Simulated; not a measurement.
# Polarisability and absorbance of two-dimensional NiH2S2 (model structure)

Wanted: the polarisability per area and the absorbance of a NiH2S2 (model structure) sheet. The cell was made here by substitution or stacking, whether or not such a phase is known.

Program: an electronic-structure code. Level of theory: DFT, PBE+U, plane-wave PAW, default files, scalar-relativistic, independent-particle optical response without local fields. Results are calculated unless marked as measured.

### Step 1. The starting structure

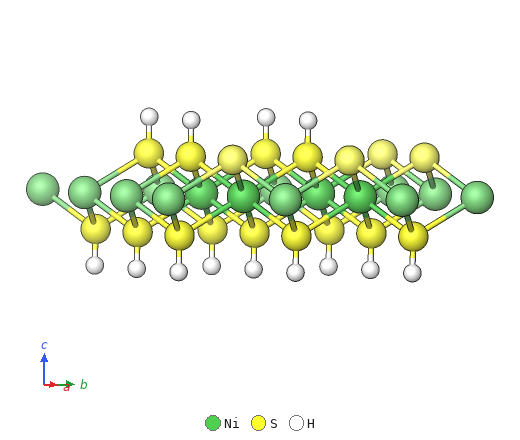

The starting structure, seen from the side, with the c axis up (nickel green, sulfur yellow, hydrogen white). 2×2×1 cells are drawn. Some periodic images of atoms are drawn too.

The cell holds 5 atoms: 1 Ni, 2 S and 2 H. Its edges and angles: a = 3.842 Å, b = 3.838 Å, c = 33.516 Å, α = 90.0°, β = 90.0°, γ = 60.0°. All O replaced by S in a single layer of NiH2O2. Vacuum lies along c. The height across the vacuum is the one that the program set for its solve, not the one typed.

### Step 2. Relaxation

Spectra hang on bond lengths, so the cell is first brought to its minimum.

This step: DFT, PBE+U, plane-wave PAW, default files, scalar-relativistic, relaxation.

input.yaml

```yaml
crystal:
  lattice:
    - [3.84171174, 0.0, 0.0]
    - [1.91683525, 3.32524001, 0.0]
    - [0.0, 0.0, 19.97958567]
  atoms:
    - { symbol: Ni, position: [0.66766804, 0.66640005, 0.49999376], spin: 1.0 }
    - { symbol: S, position: [0.0, 0.0, 0.43752231] }
    - { symbol: S, position: [0.33386104, 0.33463996, 0.56244883] }
    - { symbol: H, position: [0.00499622, 0.99027382, 0.37842345] }
    - { symbol: H, position: [0.33617857, 0.33759245, 0.62157655] }
  periodic: [true, true, false]
magnetization:
  spin_polarized: true
kpoints:
  mp_grid: { grid: [8, 8, 1] }
scf:
  occupations: { method: fermi_dirac, width: 0.05 }
hamiltonian:
  xc: pbe
  pseudopotentials: { kind: paw }
  hubbard: [{ species: Ni, l: d, u_eff: 6.2 }]
output:
  forces: true
  stress: true
relax:
  f_tol: 0.02
  max_steps: 50
  cell: {}
```

Run with:

```
> dft run input.yaml --threads 4 --pin off --max-ram 8192MiB --backend cpu --events-out ev --progress --plain --runs-dir out
```

Numbers of over 12 decimals in the logs are rounded to 6 here.

Log:

```text
Warning: crystal.periodic: the lattice vector that does not repeat stood 0.000° off the slab's normal, 19.980 Å along it as the deck builds it. The run solves the slab on a vector along the normal, 33.516 Å long, with every atom where it was (on the deck's vector they left 15.12 Å outside them, and the widest stretch free of ions among them is 1.25 Å). A fractional position that the run reports is one of the run's ce [...]
crystal.periodic: the lattice vector that does not repeat stood 0.000° off the slab's normal, 19.980 Å along it as the deck builds it. The run solves the slab on a vector along the normal, 33.516 Å long, with every atom where it was (on the deck's vector they left 15.12 Å outside them, and the widest stretch free of ions among them is 1.25 Å). A fractional position that the run reports is one of the run's cell, which [...]
Ni: projections on atomic orbitals take those of the free atom [Ne] 3s2 3p6 3d8 4s2, of charge +0.00 (hamiltonian.pseudopotentials.projection_atoms); the dataset's partial waves leave at most 1.6e-6 of an orbital's norm unspanned inside its sphere
S: projections on atomic orbitals take those of the free atom [Ne] 3s2 3p4, of charge +0.00 (hamiltonian.pseudopotentials.projection_atoms); the dataset's partial waves leave at most 1.6e-7 of an orbital's norm unspanned inside its sphere
H: projections on atomic orbitals take those of the free atom 1s1, of charge +0.00 (hamiltonian.pseudopotentials.projection_atoms); the dataset's partial waves leave at most 1.2e-11 of an orbital's norm unspanned inside its sphere
Engine: dft, x86_64-unknown-linux-gnu
Pseudopotentials: kind: paw
Pseudopotential: Ni, paw, valence charge 18, recommended cutoff 420 eV (normal), Ni.paw
Pseudopotential: S, paw, valence charge 6, recommended cutoff 420 eV (normal), S.paw
Pseudopotential: H, paw, valence charge 1, recommended cutoff 420 eV (normal), H.paw
Functional definition: PBE
  parameter kappa = 0.804
  parameter beta = 0.066725
  exchange = pbe_x(kappa = kappa, mu = beta*pi^2/3)
  correlation = pbe_c(beta = beta)
Crystal: 5 atoms, lattice volume = 428.156 Å³
Basis set: ecut = 420 eV, 8345 PW (Γ), exchange–correlation on 54×54×450 points (8 copies of the dense FFT grid, shifted against one another)
Bands: 22, of which v1, the nominal top of the filled ones, is band 16 counted from 1 (15 counted from 0)
Symmetry: 1 space group operations
Space group: P1 (ITA 1), of the structure as read, at distance tolerance 7.5e-5 Å
Magnetic group: BNS 1.1 (UNI 1), of the structure as read, at distance tolerance 7.5e-5 Å
k-points: 34 of 64 (time reversal used)
Non-local potential: Ni, projectors of the file, l = 0: 3, l = 1: 2, l = 2: 3, l = 3: 1
Non-local potential: S, projectors of the file, l = 0: 2, l = 1: 2, l = 2: 2
Non-local potential: H, projectors of the file, l = 0: 2, l = 1: 1
PAW form: soft (Blöchl's): semilocal exchange-correlation on the pseudo side does not see the compensation charge
PAW one-centre angular grid: Ni, 590 points (default); XC on 64 Gauss nodes
PAW one-centre angular grid: S, 110 points (default); XC on 64 Gauss nodes
PAW one-centre angular grid: H, 110 points (default); XC on 64 Gauss nodes
Initial density: superposition of atomic densities (neutral atoms: chi_scale 0, normalization atom)
Starting moments: Σ|m| = 1 μB on 1 of 5 sites
Initial wavefunctions: pseudopotential atomic-orbital guess
Functional: x = pbe(κ = 0.804, μ = 0.219515), c = pbe(β = 0.066725)
SCF iter   1: F=—  HF=-7673.583015 eV  |F-HF|=—  |Δ(HF+E_count)|=         —  Δρ=5.25e-2 (↑2.12e-2 ↓5.25e-2)  dr2=1.86e1  dr2_m=1.17e0  M=0.129 μB ∫|m|=0.282 μB  β_m=0.30  ethr=3.10e-3  ⟨swp⟩=14.4  Hψ=12329  notcnv=0
preconditioner: auto → none  [metal: Δε(μ)=0.082 eV  Ē_g=10.786 eV  σ=0.050 eV  W_gap=0.39  n_scr=18 (ndim 8)  ℏωp=8.8 eV  f_vac=0.780  D(μ)=2.20/eV (n_scr^D=10)  sad-step TF]
SCF iter   2: F=—  HF=-7672.998152 eV  |F-HF|=—  |Δ(HF+E_count)|=   5.85e-1  Δρ=4.65e-2 (↑1.31e-2 ↓4.65e-2)  dr2=7.91e0  dr2_m=1.91e0  M=1.995 μB ∫|m|=2.028 μB  β_m=1.00  ethr=3.10e-3  ⟨swp⟩=4.0  Hψ=4353  notcnv=0  defer=68
preconditioner: auto → Resta (q_TF=auto, 1.771 Å⁻¹)  ε∞=1.8  [insulator: Δε(μ)=0.419 eV  Ē_g=9.876 eV  σ=0.050 eV  W_gap=0.96  n_scr=18 (ndim 8)  ℏωp=8.8 eV  f_vac=0.776  D(μ)=0.10/eV (n_scr^D=2)  ε∞_Penn≈1.8  vacuum switching on, ρ_ref=7.1e-3 e/Å³]
spin=Collinear: Resta preconditioning applied to the charge; magnetization (m = ρ↑ − ρ↓) channel mixes plain (no charge-response kernel on spin).
SCF iter   3: F=—  HF=-7672.186793 eV  |F-HF|=—  |Δ(HF+E_count)|=   8.11e-1  Δρ=1.17e-2 (↑1.17e-2 ↓1.05e-2)  dr2=1.38e0  dr2_m=1.04e-2  M=2.000 μB ∫|m|=2.053 μB  β_m=0.30  ethr=3.10e-3  ⟨swp⟩=3.4  Hψ=3863  notcnv=0  defer=66
SCF iter   4: F=—  HF=-7672.948546 eV  |F-HF|=—  |Δ(HF+E_count)|=   7.62e-1  Δρ=3.36e-2 (↑6.23e-3 ↓3.36e-2)  dr2=5.43e0  dr2_m=8.22e-1  M=1.498 μB ∫|m|=1.541 μB  β_m=0.30  ethr=3.10e-3  ⟨swp⟩=3.5  Hψ=3910  notcnv=0  defer=68
SCF iter   5: F=—  HF=-7672.637401 eV  |F-HF|=—  |Δ(HF+E_count)|=   3.11e-1  Δρ=2.91e-3 (↑2.91e-3 ↓2.81e-3)  dr2=2.58e-2  dr2_m=2.39e-2  M=1.999 μB ∫|m|=2.048 μB  β_m=1.00  ethr=3.10e-3  ⟨swp⟩=3.4  Hψ=3408  notcnv=0  defer=69
SCF iter   6: F=—  HF=-7672.882599 eV  |F-HF|=—  |Δ(HF+E_count)|=   2.45e-1  Δρ=6.42e-3 (↑4.49e-4 ↓6.42e-3)  dr2=1.71e-1  dr2_m=4.32e-2  M=2.000 μB ∫|m|=2.074 μB  β_m=1.00  ethr=8.07e-5  ⟨swp⟩=3.3  Hψ=3603  notcnv=0  defer=69
SCF iter   7: F=—  HF=-7673.077515 eV  |F-HF|=—  |Δ(HF+E_count)|=   1.95e-1  Δρ=6.55e-3 (↑2.47e-3 ↓6.55e-3)  dr2=3.52e-1  dr2_m=1.64e-2  M=2.000 μB ∫|m|=2.076 μB  β_m=1.00  ethr=8.07e-5  ⟨swp⟩=2.2  Hψ=2141  notcnv=0  defer=68
SCF iter   8: F=—  HF=-7673.245092 eV  |F-HF|=—  |Δ(HF+E_count)|=   1.68e-1  Δρ=7.05e-3 (↑3.99e-3 ↓7.05e-3)  dr2=5.31e-1  dr2_m=9.21e-3  M=2.000 μB ∫|m|=2.073 μB  β_m=1.00  ethr=8.07e-5  ⟨swp⟩=2.1  Hψ=2177  notcnv=0  defer=68
SCF iter   9: F=—  HF=-7673.390456 eV  |F-HF|=—  |Δ(HF+E_count)|=   1.45e-1  Δρ=7.92e-3 (↑5.39e-3 ↓7.92e-3)  dr2=7.89e-1  dr2_m=6.29e-3  M=2.000 μB ∫|m|=2.071 μB  β_m=0.30  ethr=8.07e-5  ⟨swp⟩=2.3  Hψ=1824  notcnv=0  defer=68
Mixer restart at iter 9: flushing history
spin-set hold released at iteration 9 (site moments contracting): the magnetisation degrees of freedom join the quasi-Newton model from the next iteration; the mixer history was flushed
SCF iter  10: F=—  HF=-7673.342030 eV  |F-HF|=—  |Δ(HF+E_count)|=   4.84e-2  Δρ=3.18e-3 (↑1.91e-3 ↓3.18e-3)  dr2=3.51e-2  dr2_m=5.74e-3  M=2.000 μB ∫|m|=2.059 μB  β_m=0.29  ethr=8.07e-5  ⟨swp⟩=4.4  Hψ=4050  notcnv=0  defer=81
[...]
SCF iter   7: F=—  HF=-7674.178547 eV  |F-HF|=—  |Δ(HF+E_count)|=   1.29e-1  Δρ=8.09e-4 (↑5.69e-4 ↓8.09e-4)  dr2=9.40e-3  dr2_m=2.78e-4  M=2.000 μB ∫|m|=2.065 μB  β_m=1.00  ethr=1.97e-4  ⟨swp⟩=2.5  Hψ=2845  notcnv=0  defer=68
SCF iter   8: F=—  HF=-7674.282754 eV  |F-HF|=—  |Δ(HF+E_count)|=   1.04e-1  Δρ=1.16e-3 (↑3.46e-4 ↓1.16e-3)  dr2=4.84e-3  dr2_m=1.72e-3  M=2.000 μB ∫|m|=2.067 μB  β_m=1.00  ethr=2.94e-5  ⟨swp⟩=2.8  Hψ=3197  notcnv=0  defer=69
[...]
SCF iter  12: F=—  HF=-7674.417365 eV  |F-HF|=—  |Δ(HF+E_count)|=   1.05e-2  Δρ=2.87e-4 (↑2.37e-4 ↓2.87e-4)  dr2=1.06e-3  dr2_m=7.42e-6  M=2.000 μB ∫|m|=2.065 μB  β_m=0.30  ethr=1.51e-5  ⟨swp⟩=3.1  Hψ=3383  notcnv=0  defer=74
SCF iter  13: F=—  HF=-7674.430006 eV  |F-HF|=—  |Δ(HF+E_count)|=   1.26e-2  Δρ=5.75e-4 (↑4.05e-5 ↓5.75e-4)  dr2=1.41e-3  dr2_m=3.09e-4  M=2.000 μB ∫|m|=2.066 μB  β_m=1.00  ethr=3.31e-6  ⟨swp⟩=2.1  Hψ=2688  notcnv=0  defer=78
SCF iter  14: F=—  HF=-7674.436496 eV  |F-HF|=—  |Δ(HF+E_count)|=   6.49e-3  Δρ=1.14e-4 (↑1.14e-4 ↓6.05e-5)  dr2=2.24e-5  dr2_m=2.68e-5  M=2.000 μB ∫|m|=2.065 μB  β_m=1.00  ethr=3.31e-6  ⟨swp⟩=2.8  Hψ=2849  notcnv=0  defer=78
SCF iter  15: F=—  HF=-7674.440895 eV  |F-HF|=—  |Δ(HF+E_count)|=   4.40e-3  Δρ=2.79e-4 (↑1.26e-4 ↓2.79e-4)  dr2=9.96e-5  dr2_m=1.56e-4  M=2.000 μB ∫|m|=2.065 μB  β_m=1.00  ethr=7.00e-8  ⟨swp⟩=2.7  Hψ=2832  notcnv=0  defer=78
SCF iter  16: F=—  HF=-7674.443538 eV  |F-HF|=—  |Δ(HF+E_count)|=   2.64e-3  Δρ=3.62e-4 (↑1.22e-5 ↓3.62e-4)  dr2=5.88e-4  dr2_m=1.19e-4  M=2.000 μB ∫|m|=2.065 μB  β_m=0.30  ethr=7.00e-8  ⟨swp⟩=2.7  Hψ=2809  notcnv=0  defer=78
Mixer restart at iter 16: flushing history
spin-set hold released at iteration 16 (site moments' squared step at or under half its running peak, from the soft ceiling on): the magnetisation degrees of freedom join the quasi-Newton model from the next iteration; the mixer history was flushed
SCF iter  17: F=—  HF=-7674.445480 eV  |F-HF|=—  |Δ(HF+E_count)|=   1.94e-3  Δρ=2.77e-4 (↑1.32e-4 ↓2.77e-4)  dr2=1.68e-4  dr2_m=1.48e-4  M=2.000 μB ∫|m|=2.065 μB  β_m=0.65  ethr=7.00e-8  ⟨swp⟩=3.4  Hψ=3188  notcnv=0  defer=78
SCF iter  18: F=—  HF=-7674.448913 eV  |F-HF|=—  |Δ(HF+E_count)|=   3.43e-3  Δρ=8.48e-4 (↑1.87e-4 ↓8.48e-4)  dr2=3.49e-3  dr2_m=4.43e-4  M=2.000 μB ∫|m|=2.066 μB  β_m=0.52  ethr=7.00e-8  ⟨swp⟩=3.2  Hψ=3416  notcnv=0  defer=78
SCF iter  19: F=—  HF=-7674.448327 eV  |F-HF|=—  |Δ(HF+E_count)|=   5.85e-4  Δρ=1.59e-4 (↑1.59e-4 ↓1.08e-4)  dr2=1.96e-5  dr2_m=5.82e-5  M=2.000 μB ∫|m|=2.066 μB  β_m=0.66  ethr=7.00e-8  ⟨swp⟩=4.2  Hψ=4159  notcnv=0  defer=78
SCF iter  20: F=—  HF=-7674.448410 eV  |F-HF|=—  |Δ(HF+E_count)|=   8.32e-5  Δρ=3.16e-5 (↑2.52e-5 ↓3.16e-5)  dr2=1.08e-6  dr2_m=2.25e-6  M=2.000 μB ∫|m|=2.065 μB  β_m=0.79  ethr=6.11e-8  ⟨swp⟩=2.2  Hψ=2935  notcnv=0  defer=78
SCF iter  21: F=—  HF=-7674.448414 eV  |F-HF|=—  |Δ(HF+E_count)|=   3.45e-6  Δρ=1.72e-5 (↑4.41e-6 ↓1.72e-5)  dr2=6.30e-7  dr2_m=3.11e-7  M=2.000 μB ∫|m|=2.065 μB  β_m=0.90  ethr=3.38e-9  ⟨swp⟩=2.8  Hψ=2846  notcnv=0  defer=78
SCF iter  22: F=—  HF=-7674.448415 eV  |F-HF|=—  |Δ(HF+E_count)|=   1.51e-6  Δρ=9.68e-6 (↑3.91e-6 ↓9.68e-6)  dr2=3.92e-7  dr2_m=8.66e-8  M=2.000 μB ∫|m|=2.065 μB  β_m=0.95  ethr=1.97e-9  ⟨swp⟩=2.8  Hψ=2779  notcnv=0  defer=78
SCF iter  23: F=—  HF=-7674.448416 eV  |F-HF|=—  |Δ(HF+E_count)|=   6.04e-7  Δρ=4.48e-6 (↑4.03e-6 ↓4.48e-6)  dr2=2.89e-7  dr2_m=6.10e-9  M=2.000 μB ∫|m|=2.065 μB  β_m=0.82  ethr=1.23e-9  ⟨swp⟩=2.5  Hψ=2678  notcnv=0  defer=78
iter 24 met the thresholds in force, and the SCF goes on: an eigenvalue changes by 1.98 meV, over its tolerance of 0.50 meV (output.eigenvalues, Limitations)
SCF iter  24: F=-7674.448416 eV  HF=-7674.448416 eV  |F-HF|=5.15e-9  |Δ(HF+E_count)|=   3.29e-8  Δρ=1.28e-6 (↑1.01e-6 ↓1.28e-6)  dr2=1.35e-8  dr2_m=3.04e-9  M=2.000 μB ∫|m|=2.065 μB  β_m=0.80  ethr=3.13e-10  ⟨swp⟩=2.0  Hψ=4580  notcnv=0
iter 25 met the thresholds in force, and the SCF goes on: an eigenvalue changes by 0.13 meV, over its tolerance of 0.06 meV (output.eigenvalues, Limitations)
SCF iter  25: F=-7674.448416 eV  HF=-7674.448416 eV  |F-HF|=1.95e-9  |Δ(HF+E_count)|=   5.84e-9  Δρ=4.33e-7 (↑4.33e-7 ↓4.29e-7)  dr2=2.81e-9  dr2_m=4.43e-10  M=2.000 μB ∫|m|=2.065 μB  β_m=1.00  ethr=4.22e-11  ⟨swp⟩=1.4  Hψ=4230  notcnv=0
Mixer restart at iter 25: flushing history
SCF iter  26: F=-7674.448416 eV  HF=-7674.448416 eV  |F-HF|=5.40e-8  |Δ(HF+E_count)|=   1.02e-8  Δρ=1.33e-6 (↑7.85e-7 ↓1.33e-6)  dr2=5.60e-8  dr2_m=4.51e-10  M=2.000 μB ∫|m|=2.065 μB  ethr=8.78e-12  ⟨swp⟩=1.2  Hψ=4902  notcnv=0
SCF 1 converged in 26 iterations: F = -7674.448416 eV  dr2 = 5.60e-8
a single-point calculation of the run's input, under the relaxation's own `scf.mixing.negative_modes` where the relaxation goes by `scf.lower_state_search: light` itself or types `scf.max_iter`, was made at the relaxed geometry, from the atoms, in 26 SCF iterations in all. It converged +0.0 meV from the relaxation's final energy, with moments (1.60, 0.04, 0.04, 0.00, 0.00 Bohr magnetons, atom by atom), which does not count as lower, and the relaxation's result stands. No further magnetic order was relaxed to its end, and one can end lower (see `relax.adjacent_minimum`).
SCF converged after 9 iterations
Magnetization: 2.0000 μB (17.0000 up, 15.0000 down)
Absolute magnetization: 2.0633 μB (∫|ρ↑−ρ↓|, with the PAW one-centre terms)
Spin contamination: 0.0038 ħ² per cell (⟨S²⟩ above its minimum at these occupations)
Per-site moments (μB) at R_I (Å): [(1.598659, 1.021104), (0.035041, 0.558397), (0.035041, 0.558396), (0.00367964, 0.558397), (0.00367981, 0.558396)]
Free energy (F): -7674.448416 eV
Harris-Foulkes:  -7674.448416 eV  (|F-HF|=5.91e-11)
Internal energy: -7674.448416 eV  (E = F + TS)
E sigma→0 (E₀):  -7674.448416 eV
Fermi energy:    -3.269820 eV
--- Per-component energies (eV) ---
  E_band       = -861.497393
  E_kinetic    = 515.090517
  E_local      = -58948.862095  (includes V_loc(G=0)·N_el)
  E_nonlocal   = 699.378641
  E_hartree    = 28868.072058
  E_xc         = -293.717140
  E_vxc        = -302.911221  (∫ρ·V_xc dr)
  E_hubbard    = 1.195363  (on-site DFT+U / exact-exchange correction)
  E_vhub       = -23.610441  (the Hubbard potential's part of the band-sum identity)
  E_paw        = -2832.361935  (= ΣΔE_a)
  E_vpaw       = -536.725593  (= ΣTr[D̂ρ^β])
  E_aug_tail   = -0.001816  (compensation charges beyond the density's cutoff)
  E_ewald      = 24316.757990
  E_smearing   = -0.000000  (= −TS)
  E_closure    = -0.000000  (closes the sum)
  Σ components = -7674.448416   (vs F -7674.448416, Δ=0.00e0)
--- Forces (eV/Å), atoms counted from 1 ---
  atom   1  Ni    -0.00002495     0.00002096     0.00004071
  atom   2  S     -0.00000665     0.00089099     0.00352789
  atom   3  S     -0.00033502    -0.00035718    -0.00357908
  atom   4  H     -0.00000940    -0.00151651    -0.00166234
  atom   5  H      0.00037596     0.00096174     0.00167955
  max |Σ_I F_I| component: 6.73e-6 eV/Å
--- 2D stress c σ (N/m, compression-positive) ---
       -0.014931       0.000931       0.000000
        0.000931      -0.022871      -0.000000
        0.000000      -0.000000      -0.000000
  P = ½ c Tr σ = -0.0189 N/m
--- Relaxed structure (6 steps of the walk, 6 accepted, 1 SCFs on fresh bases) ---
  F+E_penalty+E_count = -7674.44841599 eV   max|allowed force component| = 3.580e-3 eV/Å   (the final SCF, on the basis selected at the relaxed cell)
  cell:  # Å, volume = 415.6169 Å³
    - [3.784373, 0.00228776, 0]
    - [1.890206, 3.277902, 0]
    - [0, 0, 33.516196]
  atoms:
    - { symbol: Ni, position: [0.668653, 0.665678, 0.298054] }
    - { symbol: S, position: [0.00192218, -0.000890443, 0.263298] }
    - { symbol: S, position: [0.335310, 0.332313, 0.332811] }
    - { symbol: H, position: [0.00147914, 0.999908, 0.222909] }
    - { symbol: H, position: [0.335340, 0.331899, 0.373200] }
```

Run time: 2 min. Hardware: 4 threads of Intel Xeon Platinum 8488C (Sapphire Rapids), shared host; peak memory 1.3 GiB; 7.7 min of CPU time.

With the open boundary the program solves in a cell lengthened to 33.5 Å along the normal; volumes below are of that cell.

The steps of the relaxation:

| step | energy less that of the first step (eV) | largest force component (eV/Å) | volume (Å³) |
| --- | --- | --- | --- |
| 1 | 0.0000 | 7.3372 | 428.16 |
| 2 | -0.8098 | 2.6251 | 431.93 |
| 3 | -1.0308 | 0.7236 | 421.51 |
| 4 | -1.0526 | 0.3514 | 419.57 |
| 5 | -1.0615 | 0.0063 | 416.52 |
| 6 | -1.0618 | 0.0031 | 415.62 |
| 7* | -1.0607 | 0.0036 | 415.62 |
| 7* | -1.0607 | 0.0036 | 415.62 |

Relaxation steps marked * repeat the geometry before them on a plane-wave basis chosen anew for their cell, so energy and pressure can jump there.

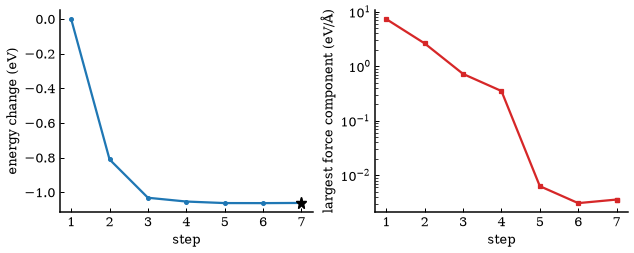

Energy and largest force along the relaxation. Stars mark steps on a basis chosen anew.

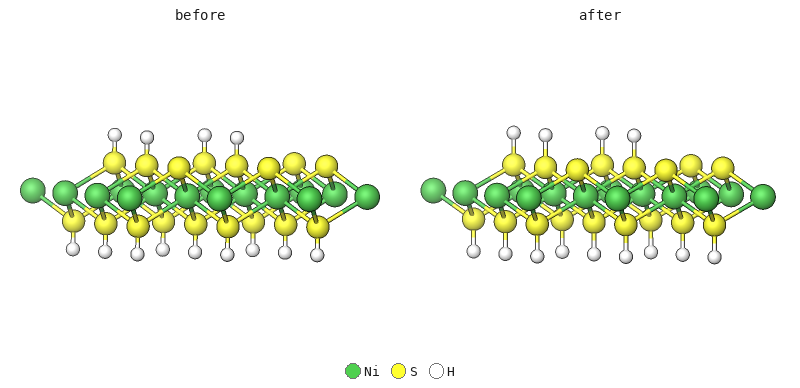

Before and after, at one scale.

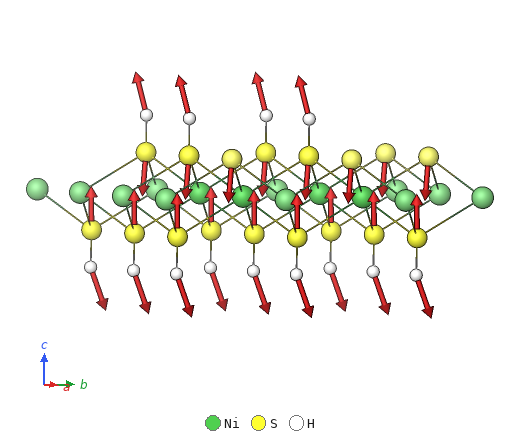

Displacements in the relaxation, exaggerated, measured against the changing cell; the longest in the cell stands for 0.10 Å. 2×2×1 cells are drawn. Some periodic images of atoms are drawn too.

| cell as run | before | after | change |
| --- | --- | --- | --- |
| a (Å) | 3.842 | 3.784 | -1.5 % |
| b (Å) | 3.838 | 3.784 | -1.4 % |
| γ (°) | 60.04 | 60.00 | -0.1 % |

The atoms that moved most (Å, along periodic axes as changes of fractional coordinates times the final cell, across vacuum about the mean position):

| atom | dx | dy | dz | length |
| --- | --- | --- | --- | --- |
| H4 | 0.005 | 0.032 | -0.090 | 0.095 |
| H5 | -0.014 | -0.019 | 0.089 | 0.092 |
| S2 | 0.006 | -0.003 | 0.083 | 0.083 |
| S3 | 0.001 | -0.008 | -0.083 | 0.083 |

The relaxation ends with a largest force component of 0.0036 eV/Å.

(Continued in part 2 of 2.)

[Logs are printed without paths, hosts, clocks, repeated set-up lines and the standing remarks that a program may print on its own settings, such as how far it seeks lower states.]

[Hosts, paths, dates, database ids (printed as entryN), source tags and the programs' standing remarks are cut or masked in the printed files.]
